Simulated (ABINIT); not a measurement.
# Quasiparticle gap of GaP (P6_3mc) in ABINIT

Aim: the G0W0 gap of GaP (P6_3mc) on LDA, step by step.

Method: LDA and many-body steps on it, plane waves, in ABINIT 10.8.3.

## 1. Starting point

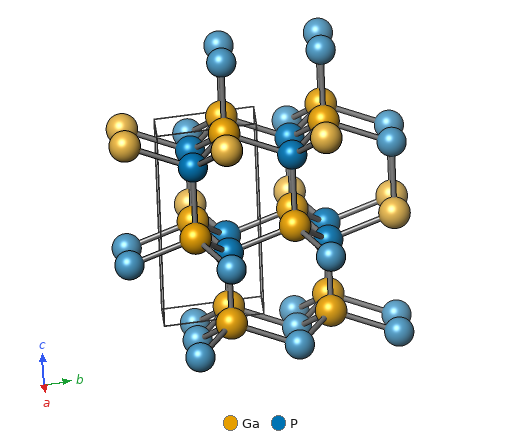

The cell as given, slightly off an axis (gallium orange, phosphorus blue). 2×2×1 cells are drawn. Some periodic images of atoms are drawn too.

The cell and positions are those that the Materials Project relaxed with its own functionals (PBE, PBE+U or r2SCAN), kept fixed. This is not the form that GaP usually takes at ambient conditions.

## 2. Ground state

This step: ABINIT 10.8.3; DFT, LDA, plane waves, norm-conserving pseudopotentials.

The ground-state density comes first.

Contents of run.abi:

```
acell 3*1.0 Angstrom
rprim 
  3.841718884622 -0.000000000005 0.000000000000
  -1.920859442307 3.327026148284 0.000000000000
  0.000000000000 0.000000000000 6.332932730000
ntypat 2
znucl 31 15
natom 4
typat 1 1 2 2
xred 
  0.666666666667 0.333333333333 0.500054490000
  0.333333333333 0.666666666667 0.000054490000
  0.666666666667 0.333333333333 0.873945510000
  0.333333333333 0.666666666667 0.373945510000
pp_dirpath "pseudos"
pseudos "Ga.upf, P.upf"
ecut 45
ngkpt 6 6 4
nshiftk 1
shiftk 0 0 0
kptopt 1
chksymbreak 0
nband 32
occopt 1
tolvrs 1e-10
nstep 60
prtwf 0
optforces 0
optstress 0
indata_prefix "in"
outdata_prefix "out"
tmpdata_prefix "tmp"
```

Started as:

```sh
> OMP_NUM_THREADS=1 mpirun -n 4 abinit run.abi > log
```

Numbers of over 12 decimals in the logs are rounded to 6 here.

The program printed:

```text
.Version 10.8.3 of ABINIT. v10.8.2 released Aug 2026.

 Symmetries : space group P6_3 m c (#186); Bravais hP (primitive hexag.)
================================================================================
 Values of the parameters that define the memory need of the present run
     intxc =       0    ionmov =       0      iscf =       7    lmnmax =       6
     lnmax =       6     mgfft =      75  mpssoang =       3    mqgrid =    3614
     natom =       4  nloc_mem =       1    nspden =       1   nspinor =       1
    nsppol =       1      nsym =      12    n1xccc =    2501    ntypat =       2
    occopt =       1   xclevel =       1
-    mband =          32        mffmem =           1         mkmem =           6
       mpw =        7904          nfft =      151875          nkpt =          21
================================================================================
  Rough estimation (10% accuracy) of disk space for files :
================================================================================

--------------------------------------------------------------------------------
------------- Echo of variables that govern the present computation ------------
--------------------------------------------------------------------------------
 -outvars: echo values of preprocessed input variables --------
            acell      1.8897261259E+00  1.8897261259E+00  1.8897261259E+00 Bohr

      chksymbreak           0
             ecut      4.50000000E+01 Hartree
-          fftalg         312

              ixc       -1012
              kpt      0.00000000E+00  0.00000000E+00  0.00000000E+00
                       1.66666667E-01  0.00000000E+00  0.00000000E+00
                       3.33333333E-01  0.00000000E+00  0.00000000E+00
                       5.00000000E-01  0.00000000E+00  0.00000000E+00
                       1.66666667E-01  1.66666667E-01  0.00000000E+00
                       3.33333333E-01  1.66666667E-01  0.00000000E+00
                       3.33333333E-01  3.33333333E-01  0.00000000E+00
                       0.00000000E+00  0.00000000E+00  2.50000000E-01
                       1.66666667E-01  0.00000000E+00  2.50000000E-01
   [... 10 further rows ...]
                       3.33333333E-01  1.66666667E-01  5.00000000E-01
                       3.33333333E-01  3.33333333E-01  5.00000000E-01
         kptrlatt        6    0    0      0    6    0      0    0    4
          kptrlen      4.35587793E+01
P           mkmem           6
            natom           4
            nband          32
            ngfft          45      45      75
             nkpt          21
            nstep          60
             nsym          12
           ntypat           2
              occ      2.000000  2.000000  2.000000  2.000000  2.000000  2.000000
                       2.000000  2.000000  2.000000  2.000000  2.000000  2.000000
                       2.000000  2.000000  2.000000  2.000000  2.000000  2.000000
                       2.000000  2.000000  2.000000  2.000000  2.000000  2.000000
                       2.000000  2.000000  0.000000  0.000000  0.000000  0.000000
                       0.000000  0.000000
        optforces           0
        optstress           0
            prtwf           0
            rprim      3.8417188846E+00 -5.0000000000E-12  0.0000000000E+00
[...]
spgroup         186

           tolvrs      1.00000000E-10

             xred      6.6666666667E-01  3.3333333333E-01  5.0005449000E-01
[...]
znucl       31.00000   15.00000

================================================================================

 chkinp: Checking input parameters for consistency.

================================================================================
== DATASET  1 ==================================================================
-   mpi_nproc: 4, omp_nthreads: 1 (-1 if OMP is not activated)

--- !DatasetInfo
iteration_state: {dtset: 1, }
dimensions: {natom: 4, nkpt: 21, mband: 32, nsppol: 1, nspinor: 1, nspden: 1, mpw: 7904, }
cutoff_energies: {ecut:  45.0, pawecutdg:  -1.0, }
electrons: {nelect:   5.20000000E+01, charge:   0.00000000E+00, occopt:   1.00000000E+00, tsmear:   1.00000000E-02, }

 Real(R)+Recip(G) space primitive vectors, cartesian coordinates (Bohr,Bohr^-1):
 R(1)=  7.2597965  0.0000000  0.0000000  G(1)=  0.1377449  0.0795271  0.0000000
 R(2)= -3.6298983  6.2871682  0.0000000  G(2)=  0.0000000  0.1590541  0.0000000
 R(3)=  0.0000000  0.0000000 11.9675084  G(3)=  0.0000000  0.0000000  0.0835596
 Unit cell volume ucvol=  5.4623972E+02 bohr^3
 Angles (23,13,12)=  9.00000000E+01  9.00000000E+01  1.20000000E+02 degrees

 getcut: wavevector=  0.0000  0.0000  0.0000  ngfft=  45  45  75
         ecut(hartree)=     45.000   => boxcut(ratio)=   2.00704

--- Pseudopotential description ------------------------------------------------
- Ga Generated using ONCVPSP code by D. R. Hamann
- 31.00000  21.00000  180309                  znucl, zion, pspdat
12 -1012 2 -1 1858                            pspcod,pspxc,lmax,lloc,mmax
     nproj     2     2     2
  pspatm : epsatm=   21.89818218
         --- l  ekb(1:nproj) -->
[...]
pspatm: atomic psp has been read  and splines computed

- P Generated using ONCVPSP code by D. R. Hamann
- 15.00000   5.00000  180309                  znucl, zion, pspdat
12 -1012 2 -1 1298                            pspcod,pspxc,lmax,lloc,mmax
     nproj     2     2     2
  pspatm : epsatm=    7.03163270
         --- l  ekb(1:nproj) -->
[...]
pspatm: atomic psp has been read  and splines computed

   3.00870075E+03                                ecore*ucvol(ha*bohr**3)
--------------------------------------------------------------------------------

_setup2: Arith. and geom. avg. npw (full set) are    7874.757    7874.740

================================================================================

--- !BeginCycle
iteration_state: {dtset: 1, }
solver: {iscf: 7, nstep: 60, nline: 4, wfoptalg: 0, }
tolerances: {tolvrs: 1.00E-10, }

     iter   Etot(hartree)      deltaE(h)  residm     vres2
 ETOT  1  -501.29421013570    -5.013E+02 6.748E-01 1.281E+04
 ETOT  2  -505.56820962646    -4.274E+00 7.053E-02 2.477E+04
 ETOT  3  -509.25864569667    -3.690E+00 4.627E-02 3.664E+03
 ETOT  4  -509.58907153289    -3.304E-01 5.324E-02 1.650E+03
 ETOT  5  -509.80010831661    -2.110E-01 3.236E-03 3.095E+02
 ETOT  6  -509.80900942393    -8.901E-03 2.726E-03 2.330E+02
 ETOT  7  -509.84702490512    -3.802E-02 1.072E-03 2.797E+00
 ETOT  8  -509.84757868969    -5.538E-04 1.080E-03 1.920E-01
 ETOT  9  -509.84761038090    -3.169E-05 3.166E-04 9.978E-05
 ETOT 10  -509.84761040692    -2.602E-08 3.925E-04 2.389E-05
 ETOT 11  -509.84761041660    -9.681E-09 1.190E-04 8.848E-07
 ETOT 12  -509.84761041673    -1.322E-10 1.476E-04 5.358E-08
 ETOT 13  -509.84761041677    -3.934E-11 4.111E-05 7.605E-10
 ETOT 14  -509.84761041675     2.484E-11 4.054E-05 3.446E-11

 At SCF step   14       vres2   =  3.45E-11 < tolvrs=  1.00E-10 =>converged.

--- !ResultsGS
iteration_state: {dtset: 1, }
comment   : Summary of ground state results
lattice_vectors:
- [  7.2597965,  -0.0000000,   0.0000000, ]
- [ -3.6298983,   6.2871682,   0.0000000, ]
- [  0.0000000,   0.0000000,  11.9675084, ]
lattice_lengths: [   7.25980,    7.25980,   11.96751, ]
lattice_angles: [ 90.000,  90.000, 120.000, ] # degrees, (23, 13, 12)
lattice_volume:   5.4623972E+02
convergence: {deltae:  2.484E-11, res2:  3.446E-11, residm:  4.054E-05, diffor:  0.000E+00, }
etotal    :  -5.09847610E+02
entropy   :   0.00000000E+00
fermie    :   1.90282554E-01
cartesian_stress_tensor: null
pressure_GPa: null
xred      :
- [  6.6667E-01,   3.3333E-01,   5.0005E-01, Ga]
- [  3.3333E-01,   6.6667E-01,   5.4490E-05, Ga]
- [  6.6667E-01,   3.3333E-01,   8.7395E-01,  P]
- [  3.3333E-01,   6.6667E-01,   3.7395E-01,  P]
cartesian_forces: null
force_length_stats: {min: null, max: null, mean: null, }

 Integrated electronic density in atomic spheres:
 ------------------------------------------------
 Atom  Sphere_radius  Integrated_density
[...]
4        2.00000          2.78645267
================================================================================

 ----iterations are completed or convergence reached----

 Mean square residual over all n,k,spin=   11.272E-08; max=  40.541E-06
 reduced coordinates (array xred) for    4 atoms
       0.666666666667      0.333333333333      0.500054490000
       0.333333333333      0.666666666667      0.000054490000
       0.666666666667      0.333333333333      0.873945510000
       0.333333333333      0.666666666667      0.373945510000
 rms dE/dt=  0.0000E+00; max dE/dt=  0.0000E+00; dE/dt below (all hartree)
    1       0.000000000000      0.000000000000      0.000000000000
    2       0.000000000000      0.000000000000      0.000000000000
    3       0.000000000000      0.000000000000      0.000000000000
    4       0.000000000000      0.000000000000      0.000000000000

 cartesian coordinates (angstrom) at end:
    1      1.920859     1.109009     3.166811
    2      2.67e-12     2.218017     0.000345082
    3      1.920859     1.109009     5.534638
    4      2.67e-12     2.218017     2.368172
 length scales=  1.889726125908  1.889726125908  1.889726125908 bohr
              =  1.000000000000  1.000000000000  1.000000000000 angstroms
 prteigrs : about to open file out_EIG
 Fermi (or HOMO) energy (hartree) =   0.19028   Average Vxc (hartree)=  -0.37344
 Eigenvalues (hartree) for nkpt=  21  k points:
 kpt#   1, nband= 32, wtk=  0.00694, kpt=  0.0000  0.0000  0.0000 (reduced coord)
  -5.06017   -5.06017   -3.26492   -3.26488   -3.26479   -3.26479   -3.26477   -3.26477
  -0.35645   -0.35352   -0.35338   -0.35338   -0.35287   -0.35287   -0.35042   -0.35042
  -0.34976   -0.34976   -0.27408   -0.19806   -0.06094    0.14412    0.14412    0.18338
   0.19028    0.19028    0.23396    0.24928    0.32060    0.32060    0.33439    0.39004
 prteigrs : prtvol=0 or 1, do not print more k-points.

--- !EnergyTerms
iteration_state     : {dtset: 1, }
comment             : Components of total free energy in Hartree
kinetic             :  2.45123001443487E+02
hartree             :  2.32353667392515E+02
xc                  : -5.46010186013996E+01
Ewald energy        : -2.23644656091344E+02
psp_core            :  5.50802268582141E+00
local_psp           : -5.98205716982539E+02
non_local_psp       : -1.16380910263286E+02
total_energy        : -5.09847610416746E+02
total_energy_eV     : -1.38736602536405E+04
band_energy         : -6.65046193217248E+01

== END DATASET(S) ==============================================================
================================================================================

 -outvars: echo values of variables after computation  --------
           etotal     -5.0984761042E+02
            nband          32
             nkpt          21
          spgroup         186
 [... the other variables as echoed above ...]

 Calculation completed.
```

Wall time 79 s (4 MPI ranks of Intel Xeon Platinum 8488C (Sapphire Rapids), shared host); peak memory 0.48 GiB.

Numbers from this step:

* total energy: -13873.6603 eV
* gap: 1.189 eV
* k of the valence top: 0, 0, 0
* k of the conduction bottom: 0, 0, 0
* least direct gap: 1.189 eV

The gap is direct, at Γ.

(Part 1 of 3 ends here.)

[Paths, hosts, dates, memory and timing lines, banners, echoed tables and standing remarks are left out of the program output.]

[Logs are printed without paths, hosts, clocks, repeated set-up lines and the standing remarks that a program may print on its own settings, such as how far it seeks lower states.]

[Runs of the session that timed out or met a known fault of the program may be left out.]

[Hosts, paths, dates, database ids (printed as entryN), source tags and the programs' standing remarks are cut or masked in the printed files.]

[G0W0 gaps are taken among the corrected bands and points alone; a level outside them can change the order at an edge.]

[Where the unnamed code stands beside ABINIT at settings called matched, ABINIT's density can come from a denser mesh and the files from another edition; pairs whose starting gaps differed by over 0.03 eV were left out, so agreement reads better than it is.]
